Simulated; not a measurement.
# H6PbCBr3N: from the listed structure to its properties, part 4 of 4

Aim: for H6PbCBr3N, find the equilibrium cell and see whether it has a gap, which orbitals make up the states near it and how charge is shared.

DFT LDA, scalar-relativistic, plane waves, PAW.

## 5. Electronic structure at the relaxed geometry

input.yaml

```yaml
crystal:
  lattice:
    - [5.7766199473, 0.0, 0.0337387135]
    - [0.0, 5.7288161252, 0.0]
    - [0.0272482262, 0.0, 5.9171514553]
  atoms:
    - { symbol: H, position: [0.2309704081, 0.8520662905, 1.0115097644] }
    - { symbol: H, position: [0.1299500639, 0.0, 0.2352581585] }
    - { symbol: H, position: [0.8106296654, 0.8423834799, 0.0108695141] }
    - { symbol: H, position: [0.9249812645, 0.0, 0.771751935] }
    - { symbol: H, position: [0.8106296654, 0.1576165201, 0.0108695141] }
    - { symbol: H, position: [0.2309704081, 0.1479337095, 1.0115097644] }
    - { symbol: Pb, position: [0.4752372662, 0.5, 0.4877232111] }
    - { symbol: C, position: [0.9051099547, 0.0, 0.9568305622] }
    - { symbol: Br, position: [0.4414797306, 0.5, 0.9842789195] }
    - { symbol: Br, position: [0.4142750712, 0.0, 0.5458317781] }
    - { symbol: Br, position: [0.9691146992, 0.5, 0.4097510252] }
    - { symbol: "N", position: [0.1350858027, 0.0, 0.0589558537] }
basis:
  ecutwfc: 420
kpoints:
  mp_grid: { grid: [6, 6, 6] }
  band_path:
    path:
      - [0.0, 0.0, 0.0]
      - [0.0, -0.5, 0.0]
      - [0.0, -0.5, -0.5]
      - [0.0, 0.0, -0.5]
      - [0.0, 0.0, 0.0]
      - [-0.5, 0.0, -0.5]
      - [-0.5, -0.5, -0.5]
      - [0.0, -0.5, 0.0]
      - [-0.5, -0.5, 0.0]
      - [-0.5, 0.0, 0.0]
      - [0.0, 0.0, 0.0]
    npoints: 10
hamiltonian:
  xc: lda
scf:
  occupations: { method: gaussian, width: 0.02 }
  n_extra_bands: 30
output:
  forces: true
  stress: true
  eigenvalues: true
  populations: true
  dos: { projected: true, de: 0.02, nscf_kmesh: { grid: [9, 9, 9] } }
  bader: false
  write_density: true
  write_potential: true
  elf: true
  volumetric_format: npy
```

Started as:

```bash
> dft run input.yaml --threads 8 --pin off --max-ram 22528MiB --backend cpu --events-out ev --progress --plain --runs-dir out
```

The log of the run:

```text
Warning: RAYON_NUM_THREADS=8 ignored (pool sized by the plan → 8); use --threads N
scf.n_extra_bands = 30 over 25 filled bands (N_el = 50.0): the run solves 55 bands
Engine: dft, x86_64-unknown-linux-gnu
Pseudopotentials: kind: paw
Pseudopotential: H, paw, valence charge 1, recommended cutoff 420 eV (normal), H.paw
Pseudopotential: Pb, paw, valence charge 14, recommended cutoff 420 eV (normal), Pb.paw
Pseudopotential: C, paw, valence charge 4, recommended cutoff 420 eV (normal), C.paw
Pseudopotential: Br, paw, valence charge 7, recommended cutoff 420 eV (normal), Br.paw
Pseudopotential: N, paw, valence charge 5, recommended cutoff 420 eV (normal), N.paw
Functional definition: SPW92
  exchange = slater_x
  correlation = pw_c
Crystal: 12 atoms, lattice volume = 195.812 Å³
Basis set: ecut = 420 eV, 3829 PW (Γ)
Bands: 55, of which v1, the nominal top of the filled ones, is band 25 counted from 1 (24 counted from 0)
Symmetry: 2 space group operations
Space group: Pm (ITA 6), of the structure as read, at distance tolerance 5.8e-5 Å
k-points: 80 of 216 (time reversal used)
Non-local potential: H, projectors of the file, l = 0: 2, l = 1: 1
Non-local potential: Pb, projectors of the file, l = 0: 2, l = 1: 2, l = 2: 2, l = 3: 2
Non-local potential: C, projectors of the file, l = 0: 2, l = 1: 2, l = 2: 1
Non-local potential: Br, projectors of the file, l = 0: 2, l = 1: 2, l = 2: 2
Non-local potential: N, projectors of the file, l = 0: 2, l = 1: 2, l = 2: 1
PAW form: soft (Blöchl's): semilocal exchange-correlation on the pseudo side does not see the compensation charge
PAW frozen core: Pb, regenerated for the run's functional, and the local potential with it (the file was generated under x = pbe(κ = 0.804, μ = 0.2195149727645171), c = pbe(β = 0.06672455060314922))
PAW frozen core: C, regenerated for the run's functional, and the local potential with it (the file was generated under x = pbe(κ = 0.804, μ = 0.2195149727645171), c = pbe(β = 0.06672455060314922))
PAW frozen core: Br, regenerated for the run's functional, and the local potential with it (the file was generated under x = pbe(κ = 0.804, μ = 0.2195149727645171), c = pbe(β = 0.06672455060314922))
PAW frozen core: N, regenerated for the run's functional, and the local potential with it (the file was generated under x = pbe(κ = 0.804, μ = 0.2195149727645171), c = pbe(β = 0.06672455060314922))
PAW one-centre angular grid: H, 110 points (default); XC on 64 Gauss nodes
PAW one-centre angular grid: Pb, 590 points (default); XC on 64 Gauss nodes
PAW one-centre angular grid: C, 110 points (default); XC on 64 Gauss nodes
PAW one-centre angular grid: Br, 110 points (default); XC on 64 Gauss nodes
PAW one-centre angular grid: N, 110 points (default); XC on 64 Gauss nodes
Initial density: superposition of atomic densities (neutral atoms: chi_scale 0, normalization atom), corrected by the library's trained network
Initial wavefunctions: pseudopotential atomic-orbital guess
Functional: x = slater, c = lda
SCF iter   1: F=—  HF=-20400.401804 eV  |F-HF|=—  |Δ(HF+E_count)|=         —  Δρ=6.78e-3  dr2=5.10e-2  ethr=1.77e-3  ⟨swp⟩=6.8  Hψ=24036  notcnv=0  defer=1194
preconditioner: auto → Resta (q_TF=auto, 2.173 Å⁻¹)  ε∞=2.1  [insulator: Δε(μ)=1.833 eV  Ē_g=18.158 eV  σ=0.020 eV  W_gap=1.00  n_scr=28 (ndim 8)  ℏωp=18.8 eV  f_vac=0.080  D(μ)=0.00/eV (n_scr^D=0)  ε∞_Penn≈2.1]
SCF iter   2: F=—  HF=-20400.388072 eV  |F-HF|=—  |Δ(HF+E_count)|=   1.37e-2  Δρ=3.01e-3  dr2=1.13e-2  ethr=1.02e-4  ⟨swp⟩=2.2  Hψ=6861  notcnv=0  defer=1901
SCF iter   3: F=—  HF=-20400.384831 eV  |F-HF|=—  |Δ(HF+E_count)|=   3.24e-3  Δρ=5.41e-4  dr2=4.62e-4  ethr=2.26e-5  ⟨swp⟩=2.0  Hψ=4099  notcnv=0  defer=1904
SCF iter   4: F=—  HF=-20400.384821 eV  |F-HF|=—  |Δ(HF+E_count)|=   1.06e-5  Δρ=1.49e-4  dr2=4.16e-5  ethr=9.24e-7  ⟨swp⟩=2.0  Hψ=3899  notcnv=0  defer=1904
SCF iter   5: F=—  HF=-20400.384829 eV  |F-HF|=—  |Δ(HF+E_count)|=   8.52e-6  Δρ=7.36e-5  dr2=9.36e-6  ethr=8.31e-8  ⟨swp⟩=2.8  Hψ=4381  notcnv=0  defer=1904
SCF iter   6: F=—  HF=-20400.384828 eV  |F-HF|=—  |Δ(HF+E_count)|=   8.98e-7  Δρ=1.44e-5  dr2=5.16e-7  ethr=1.87e-8  ⟨swp⟩=2.0  Hψ=4063  notcnv=0  defer=1904
SCF iter   7: F=-20400.384828 eV  HF=-20400.384829 eV  |F-HF|=8.40e-9  |Δ(HF+E_count)|=   2.32e-7  Δρ=5.00e-6  dr2=5.64e-8  ethr=2.00e-10  ⟨swp⟩=22.5  Hψ=41984  notcnv=0
SCF 1 converged in 7 iterations: F = -20400.384828 eV  dr2 = 5.64e-8
NSCF: frozen V_eff on 101 k-points
NSCF: frozen V_eff on 205 k-points
SCF converged after 7 iterations
Free energy (F): -20400.384828 eV
Harris-Foulkes:  -20400.384829 eV  (|F-HF|=8.40e-9)
Internal energy: -20400.384828 eV  (E = F + TS)
E sigma→0 (E₀):  -20400.384828 eV
Fermi energy:    3.609543 eV
--- Per-component energies (eV) ---
  E_band       = -303.065920
  E_kinetic    = 993.572069
  E_local      = -2972.178065  (includes V_loc(G=0)·N_el)
  E_nonlocal   = 655.053525
  E_hartree    = 1036.125821
  E_xc         = -1161.559838
  E_vxc        = -650.562041  (∫ρ·V_xc dr)
  E_paw        = -16796.101986  (= ΣΔE_a)
  E_vpaw       = -401.198197  (= ΣTr[D̂ρ^β])
  E_aug_tail   = -0.007272  (compensation charges beyond the density's cutoff)
  E_ewald      = -2155.973780
  E_core_change = 0.684697  (= ΣΔE_core)
  E_smearing   = -0.000000  (= −TS)
  E_closure    = 0.000000  (closes the sum)
  Σ components = -20400.384828   (vs F -20400.384828, Δ=0.00e0)
--- Forces (eV/Å), atoms counted from 1 ---
  atom   1  H     -0.00100467     0.00024571    -0.00022143
  atom   2  H     -0.00163053     0.00000000    -0.00398496
  atom   3  H     -0.00049203     0.00100332    -0.00079471
  atom   4  H     -0.00002456    -0.00000000     0.00006165
  atom   5  H     -0.00049203    -0.00100332    -0.00079471
  atom   6  H     -0.00100467    -0.00024571    -0.00022143
  atom   7  Pb     0.00316315     0.00000000     0.00119354
  atom   8  C     -0.00011870    -0.00000000     0.00054707
  atom   9  Br     0.00062775     0.00000000    -0.00172475
  atom  10  Br     0.00002938    -0.00000000     0.00057298
  atom  11  Br    -0.00342474    -0.00000000     0.00054355
  atom  12  N      0.00423923    -0.00000000     0.00480871
  max |Σ_I F_I| component: 1.32e-4 eV/Å
--- Stress (GPa, compression-positive) ---
       -0.015644       0.000000       0.005008
        0.000000      -0.003738       0.000000
        0.005008       0.000000      -0.011063
  P = ⅓ Tr σ = -0.0101 GPa (-0.101 kbar)
--- Band table (eV; the first three rows and the last of 80) ---
  k-point 0: bands = ["-16.6762", "-13.8191", "-13.7804", "-13.6393", "-13.6251", "-13.6123", "-11.9959", "-11.3071", "-11.0377", "-9.7098", "-6.3406", "-6.1861", "-4.4032", "-4.1634", "-2.0781", "-2.0026", "-1.4679", "-1.4396", "-1.2065", "0.5137", "0.6310", "0.8091", "0.8704", "1.0864", "1.1780", "6.2881", "7.4261", "7.6395", "7.8558", "8.3247", "8.7218", "8.7289", "9.6228", "9.9907", "10.4315", "10.9473", "11.0098", "11.6664", "11.7652", "12.2918", "12.5143", "13.1017", "13.2555", "13.4183", "13.9788", "14.7891", "14.9293", "15.2498", "15.6254", "15.9097", "16.2922", "16.4748", "16.5455", "16.7978", "17.1082"]
  k-point 1: bands = ["-16.6752", "-13.8103", "-13.7726", "-13.6395", "-13.6255", "-13.6123", "-11.9678", "-11.3703", "-11.0378", "-9.7068", "-6.3382", "-6.1753", "-4.4433", "-4.3511", "-2.0604", "-2.0006", "-1.4195", "-1.2710", "-0.9058", "0.4583", "0.5532", "0.7630", "0.8976", "1.0870", "1.2025", "6.4621", "7.2152", "7.6939", "7.8749", "8.1890", "8.5895", "8.8404", "9.6473", "9.6608", "10.5365", "10.9495", "11.0154", "11.5316", "11.5926", "12.2011", "12.2480", "13.0468", "13.1815", "13.8410", "14.0119", "14.1933", "15.0249", "15.3044", "15.5652", "15.7701", "16.1407", "16.2122", "16.5493", "16.9226", "17.2641"]
  k-point 2: bands = ["-16.6730", "-13.8019", "-13.7473", "-13.6400", "-13.6266", "-13.6123", "-11.8796", "-11.5291", "-11.0381", "-9.7012", "-6.3336", "-6.1549", "-4.7056", "-4.4329", "-2.0323", "-1.9967", "-1.3770", "-1.1555", "-0.0760", "0.3501", "0.3986", "0.7043", "0.9141", "1.0841", "1.3587", "6.0069", "6.8878", "7.7687", "7.8548", "8.2054", "8.8949", "9.1691", "9.5271", "9.7245", "10.3738", "10.6601", "10.7418", "11.4985", "11.5809", "11.9572", "12.1967", "12.6899", "12.7404", "13.2543", "13.8385", "14.5099", "14.8058", "15.2004", "15.3438", "15.5531", "16.1462", "16.6544", "16.9897", "17.7173", "17.8837"]
  k-point 79: bands = ["-16.6625", "-13.7011", "-13.6736", "-13.6462", "-13.6341", "-13.6187", "-11.7574", "-11.5920", "-11.2754", "-9.7543", "-6.2700", "-6.2109", "-6.0960", "-4.3508", "-2.0608", "-1.9754", "-0.3612", "0.0649", "0.1763", "0.6055", "0.7105", "0.9943", "1.3668", "1.3781", "2.6897", "4.6139", "4.6193", "4.8886", "7.7056", "8.8176", "9.1302", "9.4314", "9.6858", "10.0521", "10.4115", "10.8058", "11.0703", "11.0708", "11.5807", "12.0102", "12.7161", "12.7552", "13.0700", "13.2509", "13.4480", "13.8553", "14.8479", "15.0377", "15.3954", "15.7696", "15.9163", "16.0789", "16.1971", "16.6051", "16.7737"]
--- Löwdin populations: 12 sites ---
  site symbol       q [e]
     0      H      0.6845
     1      H      0.6709
     2      H      0.7868
     3      H      0.7794
     4      H      0.7868
     5      H      0.6845
     6     Pb     13.5377
     7      C      4.3812
     8     Br      7.3207
     9     Br      7.3465
    10     Br      7.3741
    11      N      5.3289
  spilling = 0.006362 (of n_electrons = 50.000000)
```

Run time: 77 s. Hardware: 8 threads of Intel Xeon at 2.50GHz (Skylake/Cascade Lake), shared host; peak memory 1.8 GiB.

Site by site:

```
atom  Löwdin electrons
  H1              0.68
  H2              0.67
  H3              0.79
  H4              0.78
  H5              0.79
  H6              0.68
 Pb7             13.54
  C8              4.38
 Br9              7.32
Br10              7.35
Br11              7.37
 N12              5.33
```

The Löwdin counts miss 0.32 of the 50 electrons, which the atomic orbitals do not span, so they are no charges.

bands.tsv at the labelled points (eV, zero at the valence-band top; the bands nearest the gap):

| point | band 22 | band 23 | band 24 | band 25 | band 26 | band 27 | band 28 | band 29 |
| --- | --- | --- | --- | --- | --- | --- | --- | --- |
| Γ | -1.88 | -1.82 | -1.60 | -1.51 | 3.60 | 4.74 | 4.95 | 5.17 |
| Z | -1.78 | -1.67 | -1.57 | -1.06 | 2.96 | 4.65 | 5.09 | 5.19 |
| D | -1.96 | -1.67 | -1.56 | -0.63 | 2.24 | 2.47 | 4.99 | 5.47 |
| B | -2.04 | -1.75 | -1.61 | -1.08 | 2.53 | 4.45 | 5.10 | 5.16 |
| Γ | -1.88 | -1.82 | -1.60 | -1.51 | 3.60 | 4.74 | 4.95 | 5.17 |
| A | -1.84 | -1.83 | -1.25 | -0.61 | 2.37 | 2.46 | 4.79 | 5.09 |
| E | -1.70 | -1.32 | -1.31 | 0.00 | 1.92 | 1.93 | 2.20 | 5.02 |
| Z | -1.78 | -1.67 | -1.57 | -1.06 | 2.96 | 4.65 | 5.09 | 5.19 |
| C2 | -1.95 | -1.73 | -1.28 | -0.30 | 2.47 | 2.60 | 5.03 | 5.46 |
| Y2 | -1.87 | -1.79 | -1.58 | -0.89 | 2.93 | 4.11 | 4.73 | 5.05 |
| Γ | -1.88 | -1.82 | -1.60 | -1.51 | 3.60 | 4.74 | 4.95 | 5.17 |

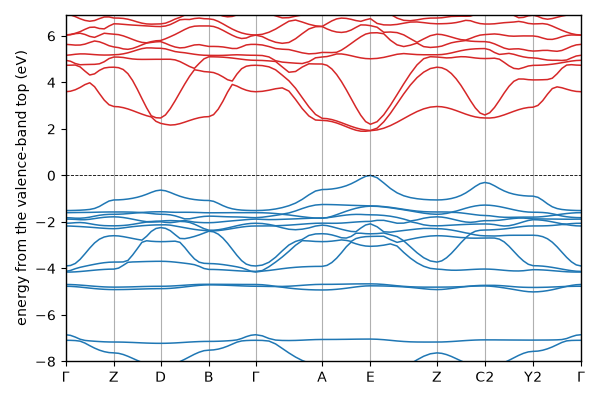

Bands along the path; filled bands blue, empty bands red. Deeper bands lie below the window drawn.

Counts of states by energy window (eV from the valence-band top), total and by projection:

```
from  to  total  H 1s  Pb 6p  C 2p  Br 4p
  -8  -7   3.08  0.41   0.01  0.69   0.21
  -7  -6   0.02  0.00   0.00  0.00   0.00
  -6  -5   0.02  0.01   0.00  0.01   0.00
  -5  -4   4.33  1.56   0.12  1.91   0.44
  -4  -3   2.94  0.03   0.67  0.04   2.09
  -3  -2   6.72  0.07   0.28  0.09   5.97
  -2  -1   6.99  0.03   0.10  0.04   6.59
  -1   0   0.99  0.00   0.05  0.00   0.74
   0   1   0.00  0.00   0.00  0.00   0.00
   1   2   0.06  0.00   0.05  0.00   0.00
   2   3   1.57  0.01   1.16  0.00   0.18
   3   4   1.82  0.09   1.08  0.01   0.31
   4   5   2.80  0.31   1.20  0.05   0.45
   5   6   4.75  1.16   0.48  0.19   0.26
   6   7   4.47  0.88   0.12  0.20   0.10
```

A further 25 or so states lie below the table's range.

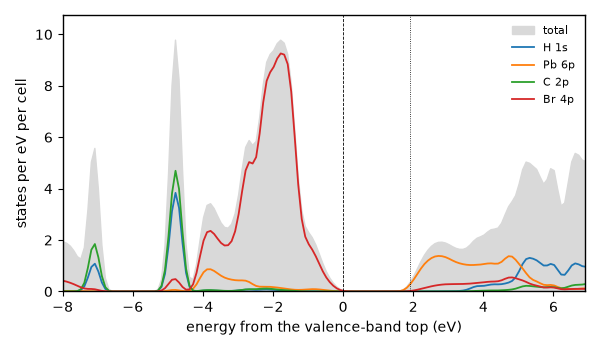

Total and projected density of states, smoothed over about 0.40 eV. The dotted line marks the lowest empty level found on the path.

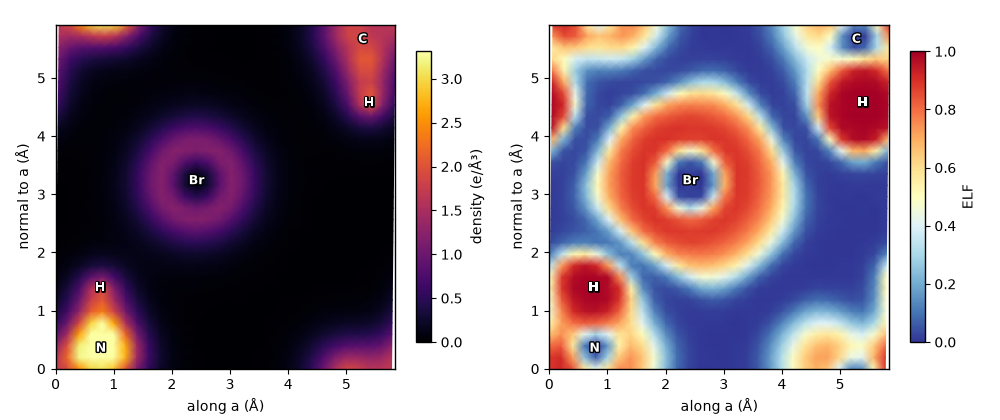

Density (left) and ELF (right) in a lattice plane of the grid's cell (edges 5.78 and 5.92 Å, at 0.000 of the third edge), which holds H and C and Br and N. Only atoms in the plane are labelled; the density scale stops at 3.31 e/Å³. Both are smooth fields of the valence electrons: close to the nuclei they are not physical.

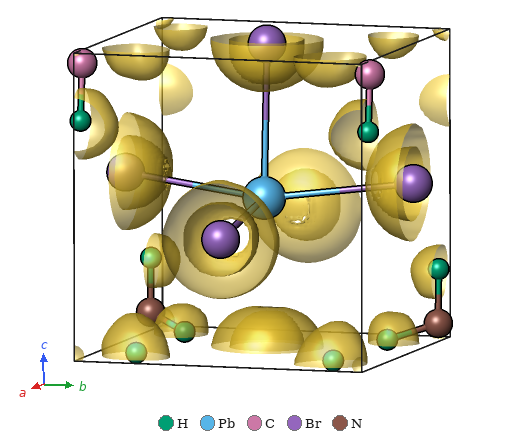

Surface of ELF = 0.85, drawn in one cell.

Maxima of ELF outside the ion cores: 1.00 at H; 0.92 on the N–C line, 0.7 Å from N; 0.90 in the shell around Br, 0.9 Å from Br.

## 6. What came out

The summary covers parts 1 to 4. Changes of volume or cell count from the first structure of part 1.

| quantity | value |
| --- | --- |
| relaxed cell | a = 5.777 Å, b = 5.729 Å, c = 5.917 Å, α = 90.00°, β = 90.60°, γ = 90.00° |
| space group (0.01 Å) | Pm (No. 6) |
| volume | 16.32 Å³/atom |
| formation energy (elements from runs with the same settings, not shown) | -0.59 eV/atom |
| gap | 1.84 eV |

The relaxed volume is 12.7 % smaller than at the start. The gap is 1.84 eV; the smallest value lies off the path, on the mesh. Of the projected weight, the top eV of the valence band is Br 4p (75 %), and the lowest eV of the conduction band Pb 6p (78 %). Spin-orbit coupling is left out, which matters for the bands of Pb.
